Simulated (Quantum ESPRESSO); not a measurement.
# Bands by layer and vacuum level of monolayer T-GeI2, strain +2 %, part 3 of 3

Aim: the bands that angle-resolved photoemission would see on monolayer T-GeI2, strain +2 %, and the vacuum level. Spin–orbit coupling is left out of the bands unless a step names it.

Quantum ESPRESSO 7.5; DFT, PBEsol, plane waves, ultrasoft GBRV pseudopotentials, scalar-relativistic.

So far, gap on the k-mesh (eV): step 2 (relaxation) 2.00; step 3 (self-consistent run) 2.00.

## (5) Bands by layer

The bands are solved at chosen points on the fixed potential, and their plane-wave coefficients give each state's share by layer.

bands.in reads:

```
&control
  calculation = 'bands'
  prefix = 'pes'
  outdir = './tmp'
  pseudo_dir = './pp'
  verbosity = 'high'
/
&system
  ibrav = 0
  nat = 3
  ntyp = 2
  ecutwfc = 40.0
  ecutrho = 200.0
  occupations = 'smearing'
  nbnd = 22
  smearing = 'fd'
  degauss = 0.00147
/
&electrons
  conv_thr = 1.8e-08
  mixing_beta = 0.3
  electron_maxstep = 120
  mixing_mode = 'local-TF'
  diago_full_acc = .true.
/
ATOMIC_SPECIES
I 126.9045 i_pbesol_v1.uspp.F.UPF
Ge 72.6300 ge_pbesol_v1.4.uspp.F.UPF
CELL_PARAMETERS angstrom
 4.212599840 0.000000000 0.000000000
 -2.106299920 3.648216770 0.000000000
 0.000000000 0.000000000 18.394999620
ATOMIC_POSITIONS crystal
I 0.333333330 0.666666670 0.592721950
Ge 0.000000000 0.000000000 0.500000000
I 0.666666670 0.333333330 0.407278050
K_POINTS crystal
48
 0.33333333 0.33333333 0.00000000 1
 0.31666667 0.31666667 0.00000000 1
 0.30000000 0.30000000 0.00000000 1
 0.28333333 0.28333333 0.00000000 1
 0.26666667 0.26666667 0.00000000 1
 0.25000000 0.25000000 0.00000000 1
 ! [... 40 more points ...]
 0.36666667 0.26666667 0.00000000 1
 0.35000000 0.30000000 0.00000000 1
```

Run with:

```
$ OMP_NUM_THREADS=1 mpirun -n 4 pw.x -nk 4 -in bands.in > bands.out
```

What it wrote:

```text
[banner, memory and clock lines left out]
Program PWSCF v.7.5 starts

          URL

     Atomic positions and unit cell read from directory:
     ./tmp/pes.save/

     Message from routine setup:
     using ibrav=0 with symmetry is DISCOURAGED, use correct ibrav instead

     G-vector sticks info

     bravais-lattice index     =            0
     lattice parameter (alat)  =       7.9607  a.u.
     unit-cell volume          =    1907.7753 (a.u.)^3
     number of atoms/cell      =            3
     number of atomic types    =            2
     number of electrons       =        28.00
     number of Kohn-Sham states=           22
     kinetic-energy cutoff     =      40.0000  Ry
     charge density cutoff     =     200.0000  Ry
     Exchange-correlation= SLA  PW   PSX  PSC
                           (   1   4  10   8   0   0   0)

     celldm(1)=   7.960660  celldm(2)=   0.000000  celldm(3)=   0.000000
     celldm(4)=   0.000000  celldm(5)=   0.000000  celldm(6)=   0.000000

     crystal axes: (cart. coord. in units of alat)
               a(1) = (   1.000000   0.000000   0.000000 )
               a(2) = (  -0.500000   0.866025   0.000000 )
               a(3) = (   0.000000   0.000000   4.366662 )

     reciprocal axes: (cart. coord. in units 2 pi/alat)
               b(1) = (  1.000000  0.577351 -0.000000 )
               b(2) = (  0.000000  1.154701  0.000000 )
               b(3) = (  0.000000 -0.000000  0.229008 )

     PseudoPot. # 1 for I  read from file:
     ./pp/i_pbesol_v1.uspp.F.UPF
     Pseudo is Ultrasoft + core correction, Zval =  7.0
     Generated by new atomic code, or converted to UPF format
     Using radial grid of  893 points,  6 beta functions with:
                l(1) =   0
                l(2) =   0
                l(3) =   1
                l(4) =   1
                l(5) =   2
                l(6) =   2
     Q(r) pseudized with  8 coefficients,  rinner =    1.500   1.500   1.500
                                                       1.500   1.500

     PseudoPot. # 2 for Ge read from file:
     ./pp/ge_pbesol_v1.4.uspp.F.UPF
     Pseudo is Ultrasoft + core correction, Zval = 14.0
     Generated by new atomic code, or converted to UPF format
     Using radial grid of  873 points,  6 beta functions with:
                l(1) =   0
                l(2) =   0
                l(3) =   1
                l(4) =   1
                l(5) =   2
                l(6) =   2
     Q(r) pseudized with  8 coefficients,  rinner =    1.400   1.400   1.400
                                                       1.400   1.400

     atomic species   valence    mass     pseudopotential
     I                 7.00   126.90450     I ( 1.00)
     Ge               14.00    72.63000     Ge( 1.00)

     12 Sym. Ops., with inversion, found

                                    s                        frac. trans.

      isym =  1     identity

 cryst.   s( 1) = (     1          0          0      )
                  (     0          1          0      )
                  (     0          0          1      )

 cart.    s( 1) = (  1.0000000 -0.0000000  0.0000000 )
                  (  0.0000000  1.0000000  0.0000000 )
                  (  0.0000000  0.0000000  1.0000000 )

      isym =  2     180 deg rotation - cart. axis [1,0,0]

 cryst.   s( 2) = (     1          0          0      )
                  (    -1         -1          0      )
                  (     0          0         -1      )

 cart.    s( 2) = (  1.0000000  0.0000000  0.0000000 )
                  (  0.0000000 -1.0000000  0.0000000 )
                  (  0.0000000  0.0000000 -1.0000000 )

      isym =  3     120 deg rotation - cryst. axis [0,0,1]

 cryst.   s( 3) = (     0          1          0      )
                  (    -1         -1          0      )
                  (     0          0          1      )

 cart.    s( 3) = ( -0.5000000 -0.8660258  0.0000000 )
                  (  0.8660250 -0.5000000  0.0000000 )
                  (  0.0000000  0.0000000  1.0000000 )

      isym =  4     120 deg rotation - cryst. axis [0,0,-1]

 cryst.   s( 4) = (    -1         -1          0      )
                  (     1          0          0      )
                  (     0          0          1      )

 cart.    s( 4) = ( -0.5000000  0.8660258  0.0000000 )
                  ( -0.8660250 -0.5000000  0.0000000 )
                  (  0.0000000  0.0000000  1.0000000 )

      isym =  5     180 deg rotation - cryst. axis [0,1,0]

 cryst.   s( 5) = (    -1         -1          0      )
[...]
cart.    s( 5) = ( -0.5000000 -0.8660258  0.0000000 )
[...]
isym =  6     180 deg rotation - cryst. axis [1,1,0]

 cryst.   s( 6) = (     0          1          0      )
[...]
cart.    s( 6) = ( -0.5000000  0.8660258  0.0000000 )
[...]
isym =  7     inversion

 cryst.   s( 7) = (    -1          0          0      )
[...]
cart.    s( 7) = ( -1.0000000  0.0000000  0.0000000 )
[...]
isym =  8     inv. 180 deg rotation - cart. axis [1,0,0]

 cryst.   s( 8) = (    -1          0          0      )
[...]
cart.    s( 8) = ( -1.0000000 -0.0000000  0.0000000 )
[...]
isym =  9     inv. 120 deg rotation - cryst. axis [0,0,1]

 cryst.   s( 9) = (     0         -1          0      )
[...]
cart.    s( 9) = (  0.5000000  0.8660258  0.0000000 )
[...]
isym = 10     inv. 120 deg rotation - cryst. axis [0,0,-1]

 cryst.   s(10) = (     1          1          0      )
[...]
cart.    s(10) = (  0.5000000 -0.8660258  0.0000000 )
[...]
isym = 11     inv. 180 deg rotation - cryst. axis [0,1,0]

 cryst.   s(11) = (     1          1          0      )
                  (     0         -1          0      )
                  (     0          0          1      )

 cart.    s(11) = (  0.5000000  0.8660258  0.0000000 )
                  (  0.8660250 -0.5000000  0.0000000 )
                  (  0.0000000  0.0000000  1.0000000 )

      isym = 12     inv. 180 deg rotation - cryst. axis [1,1,0]

 cryst.   s(12) = (     0         -1          0      )
                  (    -1          0          0      )
                  (     0          0          1      )

 cart.    s(12) = (  0.5000000 -0.8660258  0.0000000 )
                  ( -0.8660250 -0.5000000  0.0000000 )
                  (  0.0000000  0.0000000  1.0000000 )

   Cartesian axes

     site n.     atom                  positions (alat units)
         1        I      tau(   1) = (  -0.0000000   0.5773500   2.5882164  )
[...]
k(   14) = (   0.1166667   0.2020727   0.0000000), wk =   0.0416667
        k(   15) = (   0.1000000   0.1732052   0.0000000), wk =   0.0416667
        k(   16) = (   0.0833333   0.1443376   0.0000000), wk =   0.0416667
[...]
cryst. coord.
[...]
k(   41) = (   0.4666667   0.0666667   0.0000000), wk =   0.0416667
        k(   42) = (   0.4500000   0.1000000   0.0000000), wk =   0.0416667
        k(   43) = (   0.4333333   0.1333333   0.0000000), wk =   0.0416667
        k(   44) = (   0.4166667   0.1666667   0.0000000), wk =   0.0416667
        k(   45) = (   0.4000000   0.2000000   0.0000000), wk =   0.0416667
        k(   46) = (   0.3833333   0.2333333   0.0000000), wk =   0.0416667
        k(   47) = (   0.3666667   0.2666667   0.0000000), wk =   0.0416667
        k(   48) = (   0.3500000   0.3000000   0.0000000), wk =   0.0416667

     Dense  grid:    90943 G-vectors     FFT dimensions: (  36,  36, 160)

     Smooth grid:    65017 G-vectors     FFT dimensions: (  36,  36, 144)

     Dynamical RAM for                 wfc:       2.74 MB

     Dynamical RAM for     wfc (w. buffer):       2.74 MB

     Dynamical RAM for           str. fact:       2.78 MB

     Dynamical RAM for           local pot:       0.00 MB

     Dynamical RAM for          nlocal pot:       6.72 MB

     Dynamical RAM for                qrad:       2.27 MB

     Dynamical RAM for          rho,v,vnew:       8.91 MB

     Dynamical RAM for           G-vectors:       5.70 MB

     Dynamical RAM for          h,s,v(r/c):       0.09 MB

     Dynamical RAM for          <psi|beta>:       0.02 MB

     Dynamical RAM for                 psi:       5.47 MB

     Dynamical RAM for                hpsi:       5.47 MB

     Dynamical RAM for                spsi:       5.47 MB

     Dynamical RAM for      wfcinit/wfcrot:       5.48 MB

     Dynamical RAM for           addusdens:      66.26 MB

     Check: negative core charge=   -0.000002

     The potential is recalculated from file :
     ./tmp/pes.save/charge-density

     negative rho (up, down):  7.197E-05 0.000E+00
     Starting wfcs are   17 randomized atomic wfcs +    5 random wfcs

     Band Structure Calculation
     Davidson diagonalization with overlap

     Computing kpt #:     1  of    12 on this pool

     Computing kpt #:     2  of    12 on this pool

     Computing kpt #:     3  of    12 on this pool

     Computing kpt #:     4  of    12 on this pool

     Computing kpt #:     5  of    12 on this pool

     Computing kpt #:     6  of    12 on this pool

     Computing kpt #:     7  of    12 on this pool

     Computing kpt #:     8  of    12 on this pool

     Computing kpt #:     9  of    12 on this pool

     Computing kpt #:    10  of    12 on this pool

     Computing kpt #:    11  of    12 on this pool

     Computing kpt #:    12  of    12 on this pool

     ethr =  6.43E-11,  avg # of iterations = 56.6

     End of band structure calculation

          k = 0.3333 0.5774 0.0000 (  8190 PWs)   bands (ev):

   -26.2368 -26.2368 -26.2292 -26.2283 -26.2283 -13.9167 -13.9167  -9.7839
    -5.6511  -5.6511  -5.3401  -3.5886  -3.5886  -2.3751   1.5620   1.5620
     2.0449   4.8750   5.3621   5.3621   5.6736   6.0732

          k = 0.3167 0.5485 0.0000 (  8180 PWs)   bands (ev):

   -26.2370 -26.2365 -26.2292 -26.2284 -26.2281 -13.9407 -13.8995  -9.7786
    -5.6750  -5.6468  -5.2928  -3.6427  -3.5375  -2.3731   1.4692   1.6485
     2.0315   4.7960   5.1432   5.5040   5.6950   6.1378

          k = 0.3000 0.5196 0.0000 (  8176 PWs)   bands (ev):

   -26.2372 -26.2363 -26.2293 -26.2286 -26.2279 -13.9751 -13.8865  -9.7610
    -5.7264  -5.6181  -5.1866  -3.7053  -3.4831  -2.3647   1.3701   1.7279
     1.9964   4.6719   4.8950   5.4339   5.7156   6.1953

          k = 0.2833 0.4907 0.0000 (  8182 PWs)   bands (ev):

   -26.2374 -26.2361 -26.2294 -26.2287 -26.2278 -14.0202 -13.8786  -9.7294
    -5.7676  -5.5696  -5.0566  -3.7688  -3.4300  -2.3492   1.2723   1.7919
     1.9454   4.5579   4.6550   5.2657   5.6908   6.1024

          k = 0.2667 0.4619 0.0000 (  8174 PWs)   bands (ev):

   -26.2375 -26.2359 -26.2294 -26.2289 -26.2277 -14.0756 -13.8765  -9.6829
    -5.7851  -5.5065  -4.9152  -3.8242  -3.3819  -2.3280   1.1823   1.8328
     1.8834   4.4338   4.4676   5.0763   5.5834   5.8728

          k = 0.2500 0.4330 0.0000 (  8174 PWs)   bands (ev):

   -26.2375 -26.2357 -26.2295 -26.2290 -26.2276 -14.1403 -13.8804  -9.6221
    -5.7735  -5.4343  -4.7676  -3.8623  -3.3419  -2.3030   1.1038   1.8152
     1.8439   4.2356   4.4054   4.8847   5.4083   5.6707

          k = 0.2333 0.4041 0.0000 (  8168 PWs)   bands (ev):

   -26.2375 -26.2355 -26.2296 -26.2291 -26.2276 -14.2127 -13.8905  -9.5484
    -5.7306  -5.3585  -4.6172  -3.8750  -3.3122  -2.2764   1.0379   1.7455
     1.8208   4.0628   4.3720   4.6958   5.2051   5.4991

          k = 0.2167 0.3753 0.0000 (  8170 PWs)   bands (ev):

   -26.2375 -26.2354 -26.2298 -26.2291 -26.2276 -14.2908 -13.9065  -9.4644
    -5.6557  -5.2827  -4.4671  -3.8568  -3.2937  -2.2493   0.9822   1.6797
     1.7620   3.9164   4.3590   4.5183   4.9982   5.3530

          k = 0.2000 0.3464 0.0000 (  8168 PWs)   bands (ev):

[...]
1.6693   3.7968   4.2793   4.4392   4.8004   5.2193

          k = 0.1833 0.3175 0.0000 (  8156 PWs)   bands (ev):

[...]
1.5731   3.7026   4.1089   4.4818   4.6201   5.0844

          k = 0.1667 0.2887 0.0000 (  8144 PWs)   bands (ev):

[...]
1.5295   3.6307   3.9337   4.4661   4.5580   4.9431

          k = 0.1500 0.2598 0.0000 (  8160 PWs)   bands (ev):

[...]
1.4800   3.5750   3.7656   4.3494   4.6446   4.8045

          k = 0.1333 0.2309 0.0000 (  8142 PWs)   bands (ev):

[...]
1.4096   3.5280   3.6080   4.2831   4.6188   4.7856

          k = 0.1167 0.2021 0.0000 (  8128 PWs)   bands (ev):

[...]
1.3055   3.4630   3.4840   4.2770   4.4826   4.8758

          k = 0.1000 0.1732 0.0000 (  8106 PWs)   bands (ev):

[...]
1.1646   3.3318   3.4418   4.3328   4.3465   4.9532

          k = 0.0833 0.1443 0.0000 (  8104 PWs)   bands (ev):

[...]
0.9998   3.2156   3.4032   4.2206   4.4442   4.9968

[...]
k = 0.4667 0.3464 0.0000 (  8178 PWs)   bands (ev):

[...]
1.8007   2.9719   5.4816   5.5195   5.6594   5.8346

          k = 0.4500 0.3753 0.0000 (  8170 PWs)   bands (ev):

[...]
1.8027   3.0967   5.5080   5.5520   5.7503   5.7778

          k = 0.4333 0.4041 0.0000 (  8178 PWs)   bands (ev):

[...]
1.8033   3.2674   5.5336   5.5814   5.6909   5.8643

          k = 0.4167 0.4330 0.0000 (  8170 PWs)   bands (ev):

[...]
1.8009   3.4838   5.5131   5.5988   5.6416   5.9833

          k = 0.4000 0.4619 0.0000 (  8182 PWs)   bands (ev):

   -26.2378 -26.2357 -26.2297 -26.2285 -26.2276 -14.0051 -13.9009  -9.7373
    -5.9398  -5.3787  -4.9498  -3.6472  -3.5094  -2.4586   1.3262   1.6792
     1.8014   3.7455   5.4452   5.5869   5.6649   6.0872

          k = 0.3833 0.4907 0.0000 (  8184 PWs)   bands (ev):

   -26.2375 -26.2359 -26.2295 -26.2285 -26.2278 -13.9824 -13.8962  -9.7535
    -5.8602  -5.4913  -5.0670  -3.6675  -3.5107  -2.4060   1.3512   1.7347
     1.8754   4.0501   5.4099   5.5263   5.6997   6.1519

          k = 0.3667 0.5196 0.0000 (  8172 PWs)   bands (ev):

   -26.2373 -26.2362 -26.2293 -26.2285 -26.2279 -13.9594 -13.8961  -9.7684
    -5.7749  -5.5748  -5.1885  -3.6599  -3.5225  -2.3818   1.4040   1.7009
     1.9728   4.3875   5.4189   5.4210   5.7244   6.1649

          k = 0.3500 0.5485 0.0000 (  8198 PWs)   bands (ev):

   -26.2370 -26.2365 -26.2292 -26.2284 -26.2281 -13.9371 -13.9023  -9.7795
    -5.6946  -5.6278  -5.2930  -3.6314  -3.5480  -2.3752   1.4774   1.6411
     2.0285   4.7182   5.3125   5.4442   5.7088   6.1078

     XML data file, pseudopotentials, collected wavefunctions

                                        0.00s GPU  (     708 calls)
```

It took 35 s on 4 MPI ranks of Arm Neoverse V2, shared host; 2.4 min of CPU time.

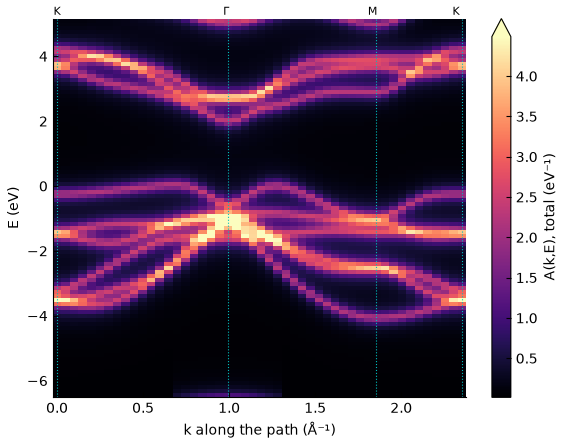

A(k,E), total over k along the path and E. Zero: valence-band maximum.

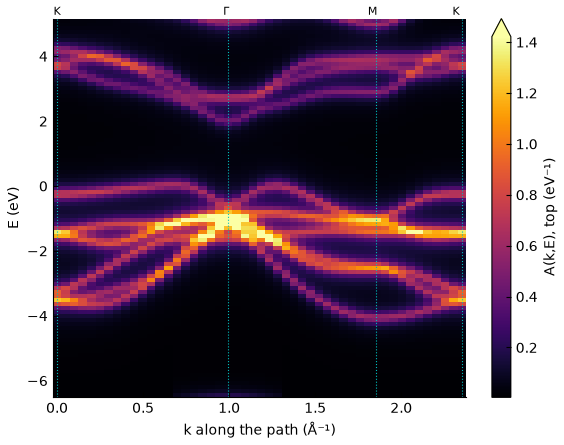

A(k,E), top over k along the path and E. Zero: valence-band maximum.

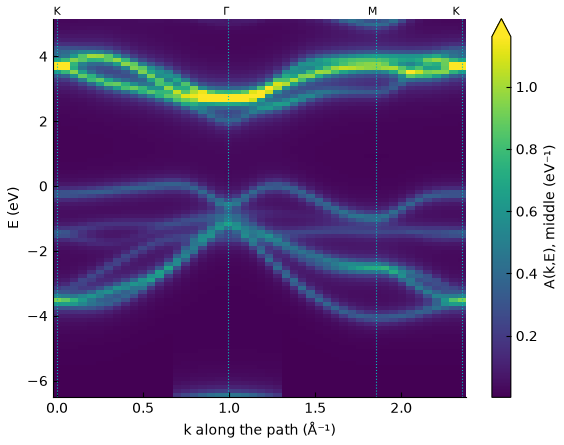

A(k,E), middle over k along the path and E. Zero: valence-band maximum.

Peaks of A(k,E) at the labelled points: for each region the eleven nearest the zero at most, each over 6 % of that point's highest, and the highest may be left out; weight and spread sum the levels within three half widths or 0.3 eV, so near peaks share levels. Peaks of the spectral function, the first 40 of 57 rows:

| point | weight on | E (eV) | A (1/eV) | weight near the peak | rms spread of levels (eV) |
| --- | --- | --- | --- | --- | --- |
| K | total | -3.51 | 4.679 | 3 | 0.147 |
| K | total | -3.23 | 3.017 | 3 | 0.147 |
| K | total | -1.45 | 4.313 | 2 | 0 |
| K | total | -0.25 | 2.205 | 1 | 0 |
| K | total | 3.69 | 4.438 | 2 | 0 |
| K | total | 4.17 | 2.515 | 1 | 0 |
| K | top | -3.51 | 1.237 | 0.845 | 0.152 |
| K | top | -3.23 | 0.93 | 0.845 | 0.152 |
| K | top | -1.45 | 1.462 | 0.679 | 0 |
| K | top | -0.25 | 0.791 | 0.36 | 0 |
| K | top | 3.69 | 0.906 | 0.404 | 0 |
| K | top | 4.17 | 0.601 | 0.245 | 0 |
| K | middle | -3.51 | 0.933 | 0.474 | 0.089 |
| K | middle | -1.45 | 0.351 | 0.16 | 0 |
| K | middle | -0.25 | 0.338 | 0.155 | 0 |
| K | middle | 3.69 | 1.606 | 0.747 | 0 |
| Γ | total | -1.57 | 2.884 | 3 | 0.197 |
| Γ | total | -1.15 | 5.767 | 5 | 0.246 |
| Γ | total | -0.93 | 5.821 | 5 | 0.221 |
| Γ | total | -0.61 | 3.155 | 3 | 0.164 |
| Γ | total | 2.01 | 2.35 | 1 | 0 |
| Γ | total | 2.71 | 4.37 | 2 | 0 |
| Γ | total | 5.05 | 2.496 | 2 | 0.193 |
| Γ | top | -1.57 | 0.881 | 0.918 | 0.196 |
| Γ | top | -1.15 | 1.829 | 1.642 | 0.244 |
| Γ | top | -0.93 | 1.988 | 1.551 | 0.198 |
| Γ | top | 2.01 | 0.448 | 0.192 | 0 |
| Γ | top | 2.71 | 0.691 | 0.312 | 0 |
| Γ | top | 5.05 | 0.618 | 0.569 | 0.19 |
| Γ | middle | -1.57 | 0.261 | 0.343 | 0.176 |
| Γ | middle | -1.17 | 0.669 | 0.449 | 0.214 |
| Γ | middle | -0.59 | 0.535 | 0.322 | 0.163 |
| Γ | middle | 2.01 | 0.372 | 0.137 | 0 |
| Γ | middle | 2.71 | 1.803 | 0.844 | 0 |
| M | total | -4.05 | 2.178 | 1 | 0 |
| M | total | -2.51 | 4.086 | 2 | 0.039 |
| M | total | -1.39 | 2.838 | 3 | 0.186 |
| M | total | -1.05 | 3.975 | 3 | 0.186 |
| M | total | 2.89 | 2.263 | 1 | 0 |
| M | total | 3.69 | 2.807 | 2 | 0.127 |

States with weight above 0.08 nearest the zero at K of the zone, within the window kept, -6.8 to 5.1 eV (levels that the program groups as degenerate share a row):

| E (eV) | weight, total | weight, top | weight, middle |
| --- | --- | --- | --- |
| -3.52 | 2.00 | 0.52 | 0.43 |
| -3.21 | 1.00 | 0.33 | 0.04 |
| -1.46 | 2.00 | 0.68 | 0.16 |
| -0.25 | 1.00 | 0.36 | 0.15 |
| 3.69 | 2.00 | 0.40 | 0.75 |
| 4.17 | 1.00 | 0.24 | 0.11 |

States with weight above 0.08 nearest the zero at Γ of the zone, within the window kept, -6.8 to 5.1 eV (levels that the program groups as degenerate share a row):

| E (eV) | weight, total | weight, top | weight, middle |
| --- | --- | --- | --- |
| -6.60 | 1.00 | 0.17 | 0.42 |
| -1.60 | 1.00 | 0.30 | 0.08 |
| -1.18 | 2.00 | 0.62 | 0.26 |
| -0.93 | 2.00 | 0.72 | 0.11 |
| -0.58 | 1.00 | 0.21 | 0.22 |
| 2.00 | 1.00 | 0.19 | 0.14 |
| 2.71 | 2.00 | 0.31 | 0.84 |
| 5.05 | 1.00 | 0.24 | 0.03 |

States with weight above 0.08 nearest the zero at M of the zone, within the window kept, -6.8 to 5.1 eV (levels that the program groups as degenerate share a row):

| E (eV) | weight, total | weight, top | weight, middle |
| --- | --- | --- | --- |
| -4.05 | 1.00 | 0.28 | 0.15 |
| -2.55 | 1.00 | 0.28 | 0.17 |
| -2.47 | 1.00 | 0.26 | 0.19 |
| -1.42 | 1.00 | 0.34 | 0.09 |
| -1.10 | 1.00 | 0.39 | 0.02 |
| -0.98 | 1.00 | 0.28 | 0.19 |
| 2.89 | 1.00 | 0.23 | 0.13 |
| 3.67 | 1.00 | 0.21 | 0.42 |
| 3.93 | 1.00 | 0.24 | 0.27 |
| 5.00 | 1.00 | 0.28 | 0.18 |

## (6) Outcome

| Quantity | Value |
| --- | --- |
| ionisation potential | 5.80 eV |
| electron affinity (Kohn–Sham) | 3.83 eV |

The valence top of monolayer T-GeI2, strain +2 % lies 5.80 eV below the vacuum and the lowest empty level 3.83 eV. The gap on the path is indirect, from a point between K and Γ to Γ. The strain counts from the parent's lattice, not from this functional's own. Where the k-mesh misses a band edge that the path finds, ionisation potential and affinity are moved to the path's edges (step: bands potential). Spin–orbit coupling is left out, which matters for the heavy atoms here. The affinity uses the Kohn–Sham gap, which is too small, so the true affinity is lower and the true ionisation potential usually higher.

[Logs are printed without paths, hosts, clocks, repeated set-up lines and the standing remarks that a program may print on its own settings, such as how far it seeks lower states.]

[Hosts, paths, dates, database ids (printed as entryN), source tags and the programs' standing remarks are cut or masked in the printed files.]

[Maps of the electrostatic potential energy from the unnamed code leave out the sawtooth potential of an applied field or a dipole correction, so their vacuum need not be flat; work functions include it.]
